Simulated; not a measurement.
# C₂H₇Ge radical: a spread of methods and bases, part 2 of 2

Gaussian basis; the settings change from run to run. The steps go on from the part before.

### Step 8. B97M-V/6-31G*

This run has coordinates scaled by 1.12, a grid of angular degree 11.

The input, in.yaml:

```yaml
crystal:
  periodic: [false, false, false]
  atoms:
    - {symbol: C, position_ang: [-1.340036, 0.977602, -0.738908]}
    - {symbol: Ge, position_ang: [0.794852, 0.565932, -0.406847]}
    - {symbol: C, position_ang: [1.055276, -0.974672, 1.141144]}
    - {symbol: H, position_ang: [-1.907898, -0.050055, -1.087621]}
    - {symbol: H, position_ang: [-1.486612, 1.819858, -1.610523]}
    - {symbol: H, position_ang: [-1.860094, 1.380901, 0.290135]}
    - {symbol: H, position_ang: [1.536168, 0.046087, -1.891554]}
    - {symbol: H, position_ang: [0.562522, -0.604717, 2.195843]}
    - {symbol: H, position_ang: [0.499324, -2.008188, 0.790587]}
    - {symbol: H, position_ang: [2.239681, -1.210094, 1.320993]}
basis:
  gaussian: {orbitals: "6-31G*", final_grid: {core_spheres: 5, valence_spheres: 4, degree: 11}}
magnetization: {spin_polarized: true, initial_magnetization: 1}
hamiltonian: {xc: {name: B97M-V}}
output: {forces: true}
```

The run is started by

```console
$ dft run in.yaml --threads 4 --pin off --events-out ev --progress --plain --max-ram 10444MiB
```

What it wrote:

```text
Functional definition: B97M-V
  name "B97M-V"
  cite "Mardirossian & Head-Gordon, J. Chem. Phys. 142, 074111 (2015) doi:10.1063/1.4907719"
  cite "Becke, J. Chem. Phys. 107, 8554 (1997) doi:10.1063/1.475007"
  cite "Vydrov & Van Voorhis, J. Chem. Phys. 133, 244103 (2010) doi:10.1063/1.3521275"
  # Of w^i u^j: cxij and so on, Table III.
  parameter cx00 = 1.000
  parameter cx01 = 1.308
  parameter cx02 = 1.901
  parameter cx10 = 0.416
  parameter cx11 = 3.070
  parameter css00 = 1.000
  parameter css02 = -1.855
  parameter css10 = -5.668
  parameter css32 = -20.497
  parameter css42 = -20.364
  parameter cos00 = 1.000
  parameter cos01 = 1.573
  parameter cos03 = -6.298
  parameter cos10 = 2.535
  parameter cos32 = -6.427
  parameter b = 6.0
  parameter c = 0.01
  gx(w, u) = cx00 + cx01*u + cx02*u^2 + (cx10 + cx11*u)*w
  gss(w, u) = css00 + css02*u^2 + css10*w + (css32*w^3 + css42*w^4)*u^2
  gos(w, u) = cos00 + cos01*u + cos03*u^3 + cos10*w + cos32*w^3*u^2
  exchange = spin_sum(e_x_unif_s*gx(b97_w, b97_u_x))
  correlation = spin_sum(e_c_pw_mod_same_spin*gss(b97_w, b97_u_same))
      + integral(e_c_pw_mod_opposite_spin*gos(b97_w_opposite, b97_u_opposite)) + vv10(b, c)
1009 factors; their error is unknown
mean field evaluation 1: about -58678.5406 eV, gradient 3.5e1 eV
mean field evaluation 2: about -58666.0002 eV, gradient 5.5e1 eV
mean field evaluation 4: about -58684.8740 eV, gradient 1.9e0 eV
mean field evaluation 8: about -58684.8483 eV, gradient 1.3e-1 eV
mean field evaluation 16: about -58684.8485 eV, gradient 6.1e-4 eV
mean field -58684.84845895 eV, -2156.6284028475 hartree, gradient 9.1e-6 eV, S^2 0.751238; 0 other end points of the search recorded, 0 dependent functions left out
the calculation of the forces begins
reference -58684.84851376 eV, -2156.6284048617 hartree; 26, 25 occupied and 53, 54 virtual orbitals, 1009 factors
Total energy: -58684.84851376 eV, -2156.6284048617 hartree
Atom 0 at    -1.340036     0.977602    -0.738908 Å, force    -1.403439     0.289224    -0.052285 eV/Å
Atom 1 at     0.794852     0.565932    -0.406847 Å, force    -0.795176    -1.162834    -0.193568 eV/Å
Atom 2 at     1.055276    -0.974672     1.141144 Å, force     0.047001    -0.895625     1.117270 eV/Å
Atom 3 at    -1.907898    -0.050055    -1.087621 Å, force     1.388451     2.560351     0.931732 eV/Å
Atom 4 at    -1.486612     1.819858    -1.610523 Å, force     0.578411    -2.209691     2.156958 eV/Å
Atom 5 at    -1.860094     1.380901     0.290135 Å, force     1.335096    -1.165164    -2.729122 eV/Å
Atom 6 at     1.536168     0.046087    -1.891554 Å, force    -0.749813     0.372409     1.343434 eV/Å
Atom 7 at     0.562522    -0.604717     2.195843 Å, force     1.249352    -1.048947    -2.822088 eV/Å
Atom 8 at     0.499324    -2.008188     0.790587 Å, force     1.342257     2.585829     0.912609 eV/Å
Atom 9 at     2.239681    -1.210094     1.320993 Å, force    -2.992142     0.674449    -0.664941 eV/Å
Dipole moment:    -0.099620    -0.017054     0.108864 e Å
```

Wall time 2.7 s (4 threads of Arm Neoverse V1, shared host).

Largest force 3.260 eV/Å, dipole 0.71 D, ⟨S²⟩ 0.751.

### Step 9. PBE0-DH/cc-pVTZ

This run has atoms shaken by 0.15 Å.

The input, in.yaml:

```yaml
crystal:
  periodic: [false, false, false]
  atoms:
    - {symbol: C, position_ang: [-1.158977, 1.122468, -0.616461]}
    - {symbol: Ge, position_ang: [0.763085, 0.522724, -0.203819]}
    - {symbol: C, position_ang: [1.077854, -0.800243, 1.091550]}
    - {symbol: H, position_ang: [-1.657069, -0.114754, -1.387687]}
    - {symbol: H, position_ang: [-1.178425, 1.783983, -1.622324]}
    - {symbol: H, position_ang: [-1.812963, 1.283235, 0.162722]}
    - {symbol: H, position_ang: [1.525755, 0.038260, -1.798463]}
    - {symbol: H, position_ang: [0.459609, -0.614854, 1.788240]}
    - {symbol: H, position_ang: [0.346546, -1.810549, 0.703290]}
    - {symbol: H, position_ang: [1.668237, -1.097302, 0.981094]}
basis:
  gaussian: {orbitals: cc-pVTZ}
magnetization: {spin_polarized: true, initial_magnetization: 1}
hamiltonian: {xc: {name: PBE0-DH}}
```

Launched as before.

What it wrote:

```text
Functional definition: PBE0-DH
  name "PBE0-DH"
  cite "Brémond & Adamo, J. Chem. Phys. 135, 024106 (2011) doi:10.1063/1.3604569"
  cite "Perdew, Burke & Ernzerhof, Phys. Rev. Lett. 77, 3865 (1996) doi:10.1103/PhysRevLett.77.3865"
  parameter a = 1/2
  parameter c = 1/8
  exchange = (1 - a)*pbe_x + a*exact_x
  correlation = (1 - c)*pbe_c + c*(mp2_os + mp2_ss)
1146 factors; integrals over basis functions are off by at most 8.6e-4 eV
mean field evaluation 1: about -58671.4887 eV, gradient 4.5e1 eV
mean field evaluation 2: about -58671.5434 eV, gradient 4.5e1 eV
mean field evaluation 4: about -58680.6278 eV, gradient 2.8e0 eV
mean field evaluation 8: about -58680.6984 eV, gradient 1.9e-1 eV
mean field evaluation 16: about -58680.6996 eV, gradient 3.5e-3 eV
mean field -58680.69957176 eV, -2156.4759340555 hartree, gradient 3.0e-6 eV, S^2 0.755310; 0 other end points of the search recorded, 0 dependent functions left out
11 core orbitals not correlated: weight in the atoms' cores, before any rotation towards them, 1.000 or more for the frozen orbitals, at most 0.000 for the correlated occupied ones
reference -58680.69959264 eV, -2156.4759348227 hartree; 15, 14 occupied and 175, 176 virtual orbitals, 1146 factors
second order -18.82750475 eV of doubles, -0.00000000 eV of singles
Total energy: -58683.05303073 eV, -2156.5624220774 hartree
```

Run time: 6 s. Hardware: 4 threads of Arm Neoverse V1, shared host; peak memory 0.55 GiB.

⟨S²⟩ 0.755.

### Step 10. B97M-V/cc-pVTZ

The input, in.yaml:

```yaml
crystal:
  periodic: [false, false, false]
  atoms:
    - {symbol: C, position_ang: [-1.196461, 0.872859, -0.659740]}
    - {symbol: Ge, position_ang: [0.709689, 0.505296, -0.363257]}
    - {symbol: C, position_ang: [0.942211, -0.870243, 1.018878]}
    - {symbol: H, position_ang: [-1.703480, -0.044692, -0.971090]}
    - {symbol: H, position_ang: [-1.327332, 1.624873, -1.437967]}
    - {symbol: H, position_ang: [-1.660798, 1.232947, 0.259049]}
    - {symbol: H, position_ang: [1.371578, 0.041149, -1.688888]}
    - {symbol: H, position_ang: [0.502252, -0.539926, 1.960574]}
    - {symbol: H, position_ang: [0.445825, -1.793025, 0.705882]}
    - {symbol: H, position_ang: [1.999715, -1.080441, 1.179458]}
basis:
  gaussian: {orbitals: cc-pVTZ}
magnetization: {spin_polarized: true, initial_magnetization: 1}
hamiltonian: {xc: {name: B97M-V}}
```

Same command.

What it wrote:

```text
Functional definition: B97M-V
  name "B97M-V"
  cite "Mardirossian & Head-Gordon, J. Chem. Phys. 142, 074111 (2015) doi:10.1063/1.4907719"
  cite "Becke, J. Chem. Phys. 107, 8554 (1997) doi:10.1063/1.475007"
  cite "Vydrov & Van Voorhis, J. Chem. Phys. 133, 244103 (2010) doi:10.1063/1.3521275"
  # Of w^i u^j: cxij and so on, Table III.
  parameter cx00 = 1.000
  parameter cx01 = 1.308
  parameter cx02 = 1.901
  parameter cx10 = 0.416
  parameter cx11 = 3.070
  parameter css00 = 1.000
  parameter css02 = -1.855
  parameter css10 = -5.668
  parameter css32 = -20.497
  parameter css42 = -20.364
  parameter cos00 = 1.000
  parameter cos01 = 1.573
  parameter cos03 = -6.298
  parameter cos10 = 2.535
  parameter cos32 = -6.427
  parameter b = 6.0
  parameter c = 0.01
  gx(w, u) = cx00 + cx01*u + cx02*u^2 + (cx10 + cx11*u)*w
  gss(w, u) = css00 + css02*u^2 + css10*w + (css32*w^3 + css42*w^4)*u^2
  gos(w, u) = cos00 + cos01*u + cos03*u^3 + cos10*w + cos32*w^3*u^2
  exchange = spin_sum(e_x_unif_s*gx(b97_w, b97_u_x))
  correlation = spin_sum(e_c_pw_mod_same_spin*gss(b97_w, b97_u_same))
      + integral(e_c_pw_mod_opposite_spin*gos(b97_w_opposite, b97_u_opposite)) + vv10(b, c)
1105 factors; their error is unknown
mean field evaluation 1: about -58685.2359 eV, gradient 5.0e1 eV
mean field evaluation 2: about -58671.4962 eV, gradient 6.6e1 eV
mean field evaluation 4: about -58696.8655 eV, gradient 2.3e0 eV
mean field evaluation 8: about -58696.9049 eV, gradient 8.7e-2 eV
mean field evaluation 16: about -58696.8884 eV, gradient 4.3e-4 eV
mean field -58696.88838350 eV, -2157.0708619136 hartree, gradient 8.7e-5 eV, S^2 0.751431; 0 other end points of the search recorded, 0 dependent functions left out
reference -58696.88844383 eV, -2157.0708641307 hartree; 26, 25 occupied and 175, 176 virtual orbitals, 1105 factors
Total energy: -58696.88844383 eV, -2157.0708641307 hartree
```

Run time: 10 s. Hardware: 4 threads of Arm Neoverse V1, shared host; peak memory 0.43 GiB.

⟨S²⟩ 0.751.

### Step 11. All runs side by side

```
                level  charge  multiplicity              geometry  functions  energy (eV)   time
   B2PLYP/aug-cc-pVDZ      -1             1               relaxed        145   -58691.488   40 s
   LC-wPBE/def2-mTZVP       0             2  shaken, point charge         95   -58694.578  1.8 s
         BHLYP/STO-3G       0             2               relaxed         35   -58028.832  0.6 s
    CAM-B3LYP/cc-pVTZ       1             1                shaken        201   -58701.714  1.4 s
    wB97M-V/def2-SVPD       0             2               relaxed        134   -58692.068  8.5 s
rPW86-PBE/aug-cc-pVTZ       0             2                shaken        312   -58730.528   24 s
        B97M-V/6-31G*       0             2                scaled         79   -58684.849  2.7 s
      PBE0-DH/cc-pVTZ       0             2                shaken        201   -58683.053    6 s
       B97M-V/cc-pVTZ       0             2               relaxed        201   -58696.888   10 s
```

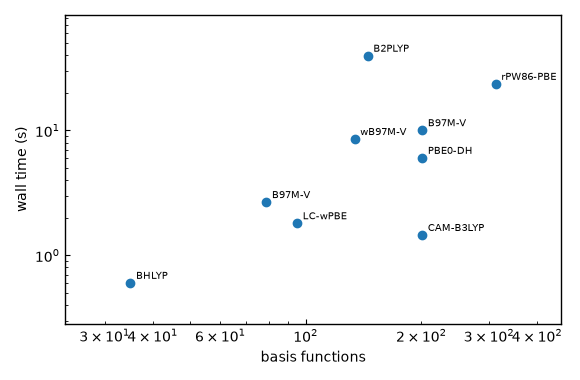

Wall time against the number of basis functions (shared host).

### Step 12. Outcome

This closing draws on all 2 parts.

| quantity | value |
| --- | --- |
| runs | 9 |
| quickest | BHLYP/STO-3G, 0.6 s |
| slowest | B2PLYP/aug-cc-pVDZ, 40 s |
| spread of total energies, same state and geometry | 668.1 eV |

Run time spans a factor of 66, from BHLYP/STO-3G to B2PLYP/aug-cc-pVDZ. The jobs differ in tasks and options as well as level. Total energies at one charge and spin differ by 668 eV between levels, so only differences within one level mean anything. At the PBE0-D4/def2-TZVP geometry and in the same state, runs without warnings or point charges leave forces up to 0.32 eV/Å (wB97M-V/def2-SVPD), against 11.0 eV/Å where the atoms were moved.
